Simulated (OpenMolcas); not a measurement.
# C2H6S (dimethyl sulfide): a chain of runs

We compute a single-point energy (HF/ANO-XS-MB), then the vertical excitations (CASSCF(2,2)/ANO-XS-VDZP), then the excited states (CASPT2(2,2)/ANO-XS-VDZP) of C2H6S (dimethyl sulfide). 

The results are computed with OpenMolcas 26.06.

**What was measured.**

From NIST CCCBDB, for the gas: dipole moment 1.5 D.

The results are compared with them further down.

### Step 1. The molecule

The species is C2H6S (9 atoms), meant as a singlet with charge 0. SMILES: `CSC`. The coordinates come from a PBE0-D4/def2-TZVP relaxation.

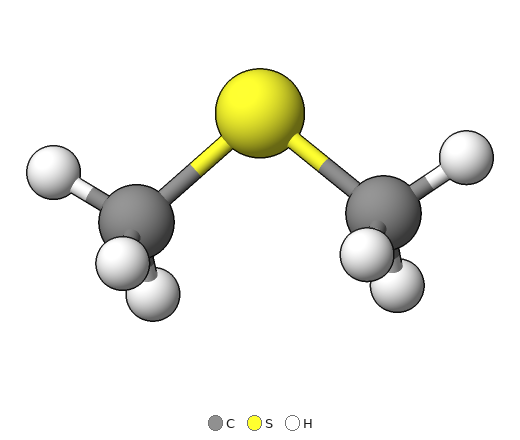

Viewed from a chosen angle; carbon grey, sulfur yellow, hydrogen white.

### Step 2. The energy at HF/ANO-XS-MB (DKH2) (run 1)

Contents of step1.input:

```
* C2H6S Hartree-Fock
>>> EXPORT MOLCAS_PRINT=2

&GATEWAY
  COORD
  9
  angstrom
  C       -0.474900       1.046900      -0.732500
  S        0.826500      -0.185400      -0.836000
  C        0.522600      -1.063400       0.700100
  H       -1.461300       0.579200      -0.706700
  H       -0.404700       1.666000      -1.627400
  H       -0.347400       1.684100       0.145100
  H       -0.474300      -1.508800       0.710500
  H        1.262800      -1.861300       0.767400
  H        0.639300      -0.403800       1.562500
  BASIS
  ANO-XS-MB
  GROUP
  NoSym

&SEWARD
  RELATIVISTIC
  R02E00

&SCF
  PRORBITALS
  0
```

Command:

```bash
$ export MOLCAS_MEM=1860
$ pymolcas step1.input > step1.log
```

The log of the run:

```text
--- Start Module: gateway ---
[...]
--- Stop Module: gateway /rc=_RC_ALL_IS_WELL_ ---
--- Start Module: seward ---
[...]
      Basis functions           25
--- Stop Module: seward /rc=_RC_ALL_IS_WELL_ ---
[...]
--- Start Module: scf ---
[...]
       Convergence after   8 Iterations
[...]
::    Total SCF energy                               -477.5200010606
[...]
      Total spin, S                                     0.0000000000
[...]
      Total electronic charge=   34.000000
      Total            charge=   -0.000000
[...]
      Dipole Moment (debye):
      Origin of the operator (angstrom)=    0.4225   -0.0962   -0.4234
                   X= -7.5217E-01               Y=  1.6597E-01               Z=  7.6828E-01           Total=  1.0879E+00
      Quadrupole Moment (debye*angstrom):
[...]
--- Stop Module: scf /rc=_RC_ALL_IS_WELL_ ---
[...]
```

Wall time 2.2 s (1 thread of Intel Xeon Platinum 8259CL at 2.50GHz (Skylake/Cascade Lake), shared host); peak memory 0.37 GiB.

### Step 3. The vertical excitations at CASSCF(2,2)/ANO-XS-VDZP (DKH2, RICD fitting, 3 states averaged) (run 2)

Contents of step2.input:

```
>>> EXPORT MOLCAS_PRINT=2
&GATEWAY
Coord
9
angstrom
C       -0.474900       1.046900      -0.732500
S        0.826500      -0.185400      -0.836000
C        0.522600      -1.063400       0.700100
H       -1.461300       0.579200      -0.706700
H       -0.404700       1.666000      -1.627400
H       -0.347400       1.684100       0.145100
H       -0.474300      -1.508800       0.710500
H        1.262800      -1.861300       0.767400
H        0.639300      -0.403800       1.562500
Basis=ANO-XS-MB
Group=NoSym
&SEWARD
Relativistic=R02E00
&RASSCF
FileOrb=$CurrDir/step1.ScfOrb
Alter=2
1 11 17
1 18 25
Spin=1
Nactel=2 0 0
Inactive=16
Ras2=2
CIRoot=3 3 1
OrbListing=Nothing
>>> COPY $Project.RunFile RUNFIL1
>>> COPY $Project.RasOrb INPORB
&GATEWAY
Coord
9
angstrom
C       -0.474900       1.046900      -0.732500
S        0.826500      -0.185400      -0.836000
C        0.522600      -1.063400       0.700100
H       -1.461300       0.579200      -0.706700
H       -0.404700       1.666000      -1.627400
H       -0.347400       1.684100       0.145100
H       -0.474300      -1.508800       0.710500
H        1.262800      -1.861300       0.767400
H        0.639300      -0.403800       1.562500
Basis=ANO-XS-VDZP
Group=NoSym
RICD
&SEWARD
Relativistic=R02E00
>>> COPY $Project.RunFile RUNFIL2
&EXPBAS
&RASSCF
FileOrb=$Project.ExpOrb
Spin=1
Nactel=2 0 0
Inactive=16
Ras2=2
CIRoot=3 3 1
OrbListing=Nothing
OrbAppear=Compact
```

Command:

```bash
$ export MOLCAS_MEM=1860
$ pymolcas step2.input > step2.log
```

The log of the run:

```text
--- Start Module: gateway ---
[...]
      Basis functions           25
[...]
      Number of active orbitals                  2
[...]
      Spin quantum number                      0.0
[...]
      Active orbitals                            2
[...]
      Number of CSFs                             3
[...]
      Number of root(s) required                 3
[...]
      Convergence after196 iterations
[...]
      printout of CI-coefficients larger than  0.05 for root  1
      energy=    -477.515401
      conf/sym  11     Coeff  Weight
             1  20   0.95737 0.91655
             2  ud  -0.28825 0.08309
[...]
      Natural orbitals and occupation numbers for root  1
      sym 1:   1.998901   0.001099
      Natural orbitals and occupation numbers for root  2
      sym 1:   1.000004   0.999996
      Natural orbitals and occupation numbers for root  3
      sym 1:   0.001099   1.998901
      ************************************************************************************************************************
      *                                                    Final results                                                     *
[...]
::    RASSCF root number  1 Total energy:   -477.51540080
::    RASSCF root number  2 Total energy:   -477.23199594
::    RASSCF root number  3 Total energy:   -476.86265676
[...]
      Basis functions           76
[...]
      Convergence after 13 iterations
[...]
      Natural orbitals and occupation numbers for root  1
      sym 1:   1.998905   0.001095
      Natural orbitals and occupation numbers for root  2
      sym 1:   0.999997   1.000003
      Natural orbitals and occupation numbers for root  3
      sym 1:   0.001095   1.998905
[...]
::    RASSCF root number  1 Total energy:   -477.84118170
::    RASSCF root number  2 Total energy:   -477.60303635
::    RASSCF root number  3 Total energy:   -477.28778278
[...]
```

Wall time 16 s (1 thread of Intel Xeon Platinum 8259CL at 2.50GHz (Skylake/Cascade Lake), shared host); peak memory 0.37 GiB.

The roots found:

```
excited state  energy (eV)
            1        6.480
            2       15.059
```

### Step 4. The vertical excitations at CASPT2(2,2)/ANO-XS-VDZP (DKH2, RICD fitting, ipea shift 0.25 Eh, pt2 variant MS, 3 states averaged) (run 3)

Contents of step3.inp:

```
* C2H6S CASPT2
>>> EXPORT MOLCAS_PRINT=2

&GATEWAY
  Coord
  9
  angstrom
  C       -0.474900       1.046900      -0.732500
  S        0.826500      -0.185400      -0.836000
  C        0.522600      -1.063400       0.700100
  H       -1.461300       0.579200      -0.706700
  H       -0.404700       1.666000      -1.627400
  H       -0.347400       1.684100       0.145100
  H       -0.474300      -1.508800       0.710500
  H        1.262800      -1.861300       0.767400
  H        0.639300      -0.403800       1.562500
  Basis=ANO-XS-VDZP
  Group=NoSym
  RICD

&SEWARD
  Relativistic=R02E00

&RASSCF
  FileOrb=$CurrDir/step2.RasOrb
  Spin=1
  Nactel=2 0 0
  Inactive=16
  Ras2=2
  CIRoot=3 3 1
  OrbListing=Nothing
  OrbAppear=Compact

&CASPT2
  Multistate=all
  Imaginary=0.2

&RASSI
  NrOfJobIphs=1 all
  IphNames
  JOBMIX
  EJob
```

Command:

```bash
$ export MOLCAS_MEM=1860
$ pymolcas step3.inp > step3.log
```

The log of the run:

```text
--- Start Module: gateway ---
[...]
      Basis functions           76
[...]
      Number of active orbitals                  2
[...]
      Spin quantum number                      0.0
[...]
      Active orbitals                            2
[...]
      Number of CSFs                             3
[...]
      Number of root(s) required                 3
[...]
      Convergence after  4 iterations
[...]
      printout of CI-coefficients larger than  0.05 for root  1
      energy=    -477.841182
      conf/sym  11     Coeff  Weight
             1  20   0.21082 0.04444
             2  ud   0.60791 0.36956
             3  02   0.76551 0.58600
[...]
      Natural orbitals and occupation numbers for root  1
      sym 1:   0.001095   1.998905
      Natural orbitals and occupation numbers for root  2
      sym 1:   0.999997   1.000003
      Natural orbitals and occupation numbers for root  3
      sym 1:   1.998905   0.001095
      ************************************************************************************************************************
      *                                                    Final results                                                     *
[...]
::    RASSCF root number  1 Total energy:   -477.84118171
::    RASSCF root number  2 Total energy:   -477.60303622
[...]
      Dipole Moment (debye):
      Origin of the operator (angstrom)=    0.4225   -0.0962   -0.4234
                   X= -3.8337E-01               Y=  8.4144E-02               Z=  3.9186E-01           Total=  5.5462E-01
      Quadrupole Moment (debye*angstrom):
[...]
--- Start Module: caspt2 ---
[...]
::    MS-CASPT2 Root  3     Total energy:   -477.73695994
[...]
::    RASSI State    1     Total energy:    -478.27294189409565
::    RASSI State    2     Total energy:    -478.04231095237765
::    RASSI State    3     Total energy:    -477.73695994247657
[...]
```

Run time: 6.6 s. Hardware: 1 thread of Intel Xeon Platinum 8259CL at 2.50GHz (Skylake/Cascade Lake), shared host; peak memory 0.083 GiB.

The roots found:

```
excited state  energy (eV)  strength
            1        6.276    0.0000
            2       14.585    0.0000
```

### Step 5. Results

```
                                                                         quantity          value
                                                run 1, HF/ANO-XS-MB: total energy  -477.52000 Eh
                                               run 1, HF/ANO-XS-MB: dipole moment         1.09 D
                                                 run 1, HF/ANO-XS-MB: HOMO energy      -10.69 eV
                                                 run 1, HF/ANO-XS-MB: LUMO energy        6.45 eV
                                               run 1, HF/ANO-XS-MB: HOMO–LUMO gap       17.14 eV
                  run 2, CASSCF(2,2)/ANO-XS-VDZP: energy of the lowest of 3 roots  -477.84118 Eh
                   run 2, CASSCF(2,2)/ANO-XS-VDZP: dipole moment (CASSCF density)         1.51 D
run 2, CASSCF(2,2)/ANO-XS-VDZP: lowest excitation energy within this active space        6.48 eV
                  run 3, CASPT2(2,2)/ANO-XS-VDZP: energy of the lowest of 3 roots  -478.27294 Eh
                   run 3, CASPT2(2,2)/ANO-XS-VDZP: dipole moment (CASSCF density)         1.51 D
run 3, CASPT2(2,2)/ANO-XS-VDZP: lowest excitation energy within this active space        6.28 eV
```

What this shows: Mulliken charges (run 1, HF/ANO-XS-MB) run from -0.87 on C1 to +0.26 on H5; they depend strongly on the basis. At HF/ANO-XS-MB: The measured dipole moment is 1.50 D (NIST CCCBDB); the computed value is 0.41 D (27 %) too low. The basis has no diffuse functions, so Rydberg states are missing or pushed up, and the true lowest state may lie lower.
